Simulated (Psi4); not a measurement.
**SiHCl3 (trichlorosilane) at r2SCAN/def2-SVPD**

What is the energy change on altering one bond length of SiHCl3 (trichlorosilane) at r2SCAN/def2-SVPD? 

The results are computed with Psi4 1.11.

2 further runs of the same task are left out: 1 that didn't finish, 1 set aside as unsound or not needed. Runs told in other sessions of the task aren't counted.

**What was measured.**

From NIST CCCBDB, for the gas: dipole moment 0.86 D.

The runs below are set against these values where they give the same quantity.

**1. The molecule**

SiHCl3: 5 atoms, total charge 0, spin state singlet. As SMILES, `Cl[SiH](Cl)Cl`. The shape is that of a PBE0-D4/def2-TZVP optimisation.

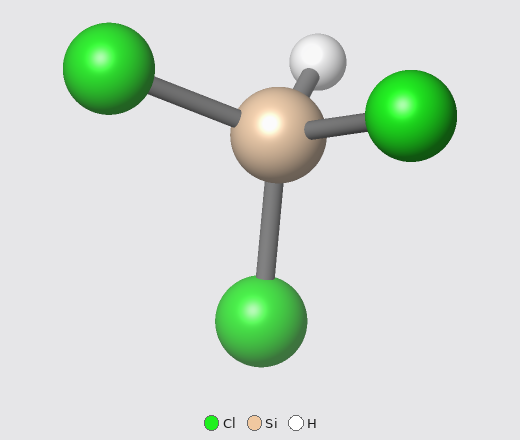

The structure, seen from a chosen angle (chlorine green, silicon light orange, hydrogen white).

**2. Energy and gradient at r2SCAN/def2-SVPD**

job.py

```python
import psi4

psi4.set_memory('2200 MB')
psi4.set_num_threads(1)
psi4.core.set_output_file('output.dat', False)

molecule = psi4.geometry("""
Cl     3.19539460    -1.07984620     1.68540894
Si    -0.15363473    -0.02398062     0.14256094
Cl     0.03344815     3.65416341    -0.92840355
Cl    -0.89954743    -2.21196222    -2.91809618
H     -2.17566058    -0.33837436     2.01851096
units bohr
symmetry c1
no_reorient
no_com
""")

psi4.set_options({
    'basis': 'def2-SVPD',
    'puream': True,
    'e_convergence': 1e-09,
    'd_convergence': 1e-08,
    'scf_type': 'pk',
    'dft_radial_points': 99,
    'dft_spherical_points': 590,
})

E, wfn = psi4.gradient('r2scan', molecule=molecule, return_wfn=True)
psi4.oeprop(wfn, 'WIBERG_LOWDIN_INDICES', 'MULLIKEN_CHARGES', 'MAYER_INDICES', title='R2SCAN')
print('gradient / Eh bohr^-1')
print(E.np.round(6))
print(f'energy = {wfn.energy():.10f} Eh')
```

On the command line:

```
$ python job.py
```

output.dat:

```text
[...]
  Running in c1 symmetry.
[...]
  Nuclear repulsion =  338.990847856864434
[...]
  Multiplicity = 1
[...]
  Nalpha       = 33
  Nbeta        = 33
[...]
    Number of basis functions: 113
[...]
   @RKS iter   1: -1670.17984900461011    1.43429e-01   2.79177e-03 DIIS/ADIIS
[...]
   @RKS iter  10: -1670.22960766134315    4.77485e-12   9.69286e-10 DIIS
[...]
    Orbital Energies [Eh]
    ---------------------
    Doubly Occupied:
       1A   -101.203186     2A   -101.203177     3A   -101.203173
       4A    -65.947049     5A     -9.401732     6A     -9.401730
       7A     -9.401726     8A     -7.150297     9A     -7.150294
      10A     -7.150292    11A     -7.143727    12A     -7.143725
      13A     -7.143707    14A     -7.143696    15A     -7.143688
      16A     -7.143685    17A     -5.325323    18A     -3.671776
      19A     -3.671776    20A     -3.667781    21A     -0.845905
      22A     -0.808890    23A     -0.808889    24A     -0.527747
      25A     -0.419712    26A     -0.419710    27A     -0.412978
      28A     -0.346918    29A     -0.346918    30A     -0.325995
      31A     -0.325993    32A     -0.320408    33A     -0.311486
[...]
  @RKS Final Energy: -1670.22960766134315
   => Energetics <=
    Nuclear Repulsion Energy =            338.9908478568644341
    One-Electron Energy =               -2982.0296029958190047
    Two-Electron Energy =                1078.7827321556592324
    DFT Exchange-Correlation Energy =    -105.9735846780479420
    Empirical Dispersion Energy =           0.0000000000000000
    VV10 Nonlocal Energy =                  0.0000000000000000
    Total Energy =                      -1670.2296076613431524
[...]
 Multipole Moments:
 ------------------------------------------------------------------------------------
     Multipole            Electronic (a.u.)      Nuclear  (a.u.)        Total (a.u.)
 ------------------------------------------------------------------------------------
 L = 1.  Multiply by 2.5417464519 to convert [e a0] to [Debye]
 Dipole X            :        -35.5118183           35.2714736           -0.2403447
 Dipole Y            :         -5.5233706            5.4859318           -0.0374388
 Dipole Z            :         32.9471918          -32.7241793            0.2230124
 Magnitude           :                                                    0.3300027
[...]
  -Total Gradient:
     Atom            X                  Y                   Z
    ------   -----------------  -----------------  -----------------
       1       -0.008927278819     0.002785487013    -0.003978129739
       2        0.006705849901     0.001046649220    -0.006221641798
       3       -0.000594785133    -0.009729080720     0.002925170285
       4        0.001865060091     0.005767001744     0.008160395535
       5        0.001453636822     0.000234634959    -0.001350993180
[...]
  Mulliken Charges: (a.u.)
   Center  Symbol    Alpha    Beta     Spin     Total
       1    CL     8.75091  8.75091  0.00000 -0.50182
       2    SI     6.30517  6.30517  0.00000  1.38966
       3    CL     8.75091  8.75091  0.00000 -0.50181
       4    CL     8.75091  8.75091  0.00000 -0.50182
       5     H     0.44211  0.44211  0.00000  0.11579
   Total alpha = 33.00000, Total beta = 33.00000, Total charge =  0.00000
  Mayer Bond Indices:
[...]
```

The script printed:

```text
gradient / Eh bohr^-1
[[-0.008927  0.002785 -0.003978]
 [ 0.006706  0.001047 -0.006222]
 [-0.000595 -0.009729  0.002925]
 [ 0.001865  0.005767  0.00816 ]
 [ 0.001454  0.000235 -0.001351]]
energy = -1670.2296076613 Eh
```

Wall time 32 s (1 thread of AMD EPYC 9R45 (Zen 5), shared host); peak memory 0.83 GiB.

**3. The distorted shape**

job.json

```json
{
  "schema_name": "qcschema_input",
  "schema_version": 1,
  "molecule": {
    "schema_name": "qcschema_molecule",
    "schema_version": 2,
    "symbols": ["Cl", "Si", "Cl", "Cl", "H"],
    "geometry": [3.04573207, -4.02228395, 2.54215785, -0.30329726, -2.96641837, 0.99930985, 0.03344815, 3.65416341, -0.92840355, -1.04920996, -5.15439997, -2.06134727, -2.32532311, -3.28081211, 2.87525987],
    "molecular_charge": 0,
    "molecular_multiplicity": 1,
    "fix_symmetry": "c1",
    "fix_com": true,
    "fix_orientation": true
  },
  "driver": "gradient",
  "model": {
    "method": "r2scan",
    "basis": "def2-SVPD"
  },
  "keywords": {
    "puream": true,
    "e_convergence": 1e-09,
    "d_convergence": 1e-08,
    "scf_type": "pk",
    "dft_radial_points": 99,
    "dft_spherical_points": 590,
    "scf_properties": ["MULLIKEN_CHARGES", "LOWDIN_CHARGES", "QUADRUPOLE"]
  }
}
```

On the command line:

```
$ psi4 --qcschema job.json -n 1 --memory 2200MB
```

stdout (excerpt; [...] marks lines left out):

```text
[...]
  Running in c1 symmetry.
[...]
  Nuclear repulsion =  282.676169958153139
[...]
  Multiplicity = 1
[...]
  Nalpha       = 33
  Nbeta        = 33
[...]
    Number of basis functions: 113
[...]
   @RKS iter   1: -1669.92378203924522   -3.50998e-02   3.90315e-03 DIIS/ADIIS
[...]
   @RKS iter  15: -1670.08839712979807    7.50333e-12   1.03277e-09 DIIS
[...]
  @RKS Final Energy: -1670.08839712979807
   => Energetics <=
    Nuclear Repulsion Energy =            282.6761699581531389
    One-Electron Energy =               -2868.7331393203912739
    Two-Electron Energy =                1021.7472796867384659
    DFT Exchange-Correlation Energy =    -105.7787074542983277
    Empirical Dispersion Energy =           0.0000000000000000
    VV10 Nonlocal Energy =                  0.0000000000000000
    Total Energy =                      -1670.0883971297980679
[...]
 Multipole Moments:
 ------------------------------------------------------------------------------------
     Multipole            Electronic (a.u.)      Nuclear  (a.u.)        Total (a.u.)
 ------------------------------------------------------------------------------------
 L = 1.  Multiply by 2.5417464519 to convert [e a0] to [Debye]
 Dipole X            :        -28.1704865           27.9380097           -0.2324768
 Dipole Y            :        136.1897016         -138.6935180           -2.5038164
 Dipole Z            :         -8.4339619            9.2565173            0.8225553
 Magnitude           :                                                    2.6457020
 L = 2.  Multiply by 1.3450342976 to convert [e a0^2] to [Debye ang]
 Quadrupole XX       :       -220.4598788          183.1285275          -37.3313513
 Quadrupole XY       :         94.6644916          -94.0241092            0.6403824
[...]
  Mulliken Charges: (a.u.)
   Center  Symbol    Alpha    Beta     Spin     Total
[...]
  -Total Gradient:
     Atom            X                  Y                   Z
    ------   -----------------  -----------------  -----------------
       1       -0.002666650987    -0.005800653414     0.000064515927
       2       -0.004533251344    -0.011702080803     0.006911709380
       3        0.001636278590     0.029384570661    -0.008681941868
       4        0.000920512299    -0.004809377486     0.004096836434
       5        0.005133805789    -0.007819881571    -0.002643804253
[...]
```

The result, in JSON:

```text
{
 "driver": "gradient",
 "model": {
  "method": "r2scan",
  "basis": "def2-SVPD"
 },
 "success": true,
 "return_result": [-0.0026666509873753963, -0.005800653413588153, 6.451592736349265e-05, -0.004533251343906961, -0.01170208080299065, 0.006911709379614772, 0.0016362785904071534, 0.029384570661150022, -0.00868194186811353, 0.0009205122992783366, -0.004809377485643446, 0.004096836434025614, 0.005133805789355017, -0.007819881570869896, -0.002643804253079751],
 "properties": {
  "calcinfo_nbasis": 113,
  "calcinfo_nmo": 113,
  "calcinfo_nalpha": 33,
  "calcinfo_nbeta": 33,
  "calcinfo_natom": 5,
  "nuclear_repulsion_energy": 282.67616995815314,
  "return_energy": -1670.088397129798,
  "return_gradient": [-0.0026666509873753963, -0.005800653413588153, 6.451592736349265e-05, -0.004533251343906961, -0.01170208080299065, 0.006911709379614772, 0.0016362785904071534, 0.029384570661150022, -0.00868194186811353, 0.0009205122992783366, -0.004809377485643446, 0.004096836434025614, 0.005133805789355017, -0.007819881570869896, -0.002643804253079751],
  "scf_one_electron_energy": -2868.7331393203913,
  "scf_two_electron_energy": 1021.7472796867385,
  "scf_xc_energy": -105.77870745429833,
  "scf_dipole_moment": [-0.23247678446235298, -2.503816353402442, 0.8225553492013997],
  "scf_total_energy": -1670.088397129798,
  "scf_total_gradient": [-0.0026666509873753963, -0.005800653413588153, 6.451592736349265e-05, -0.004533251343906961, -0.01170208080299065, 0.006911709379614772, 0.0016362785904071534, 0.029384570661150022, -0.00868194186811353, 0.0009205122992783366, -0.004809377485643446, 0.004096836434025614, 0.005133805789355017, -0.007819881570869896, -0.002643804253079751],
  "scf_iterations": 15
 }
}
```

Wall time 37 s (1 thread of AMD EPYC 9R45 (Zen 5), shared host); peak memory 0.81 GiB.

**4. Summary of results**

Level: r2SCAN/def2-SVPD.

```
                                                           quantity           value
                                          first shape: total energy  -1670.22961 Eh
                                         first shape: dipole moment          0.84 D
                                           first shape: HOMO energy        -8.48 eV
                                           first shape: LUMO energy        -0.90 eV
                                         first shape: HOMO–LUMO gap         7.58 eV
                              first shape: largest force on an atom      0.523 eV/Å
                                      distorted shape: total energy  -1670.08840 Eh
                                     distorted shape: dipole moment          6.72 D
                                       distorted shape: HOMO energy        -6.51 eV
                                       distorted shape: LUMO energy        -5.88 eV
                                     distorted shape: HOMO–LUMO gap         0.63 eV
                          distorted shape: largest force on an atom      1.578 eV/Å
energy change with the Si2–Cl3 bond stretched from 2.030 to 3.653 Å        3.843 eV
```

In words: One bond (distorted shape) is far stretched, which a spin-restricted single reference describes badly; a broken-symmetry solution may lie lower. With the Si2–Cl3 bond stretched from 2.030 to 3.653 Å the energy rises by 3.84 eV (89 kcal/mol). The first shape isn't relaxed at this level, so the change isn't measured from a minimum. A restricted reference can't describe the breaking bond well at this length. The largest force (first shape) is 0.52 eV/Å: the shape isn't a stationary point for this species at this level. Mulliken charges (first shape) run from -0.50 on Cl1 to +1.39 on Si2; in a basis this large or diffuse they mean little. The measured dipole moment is 0.86 D (NIST CCCBDB); the computed value is 0.02 D (2.5 %) too low.
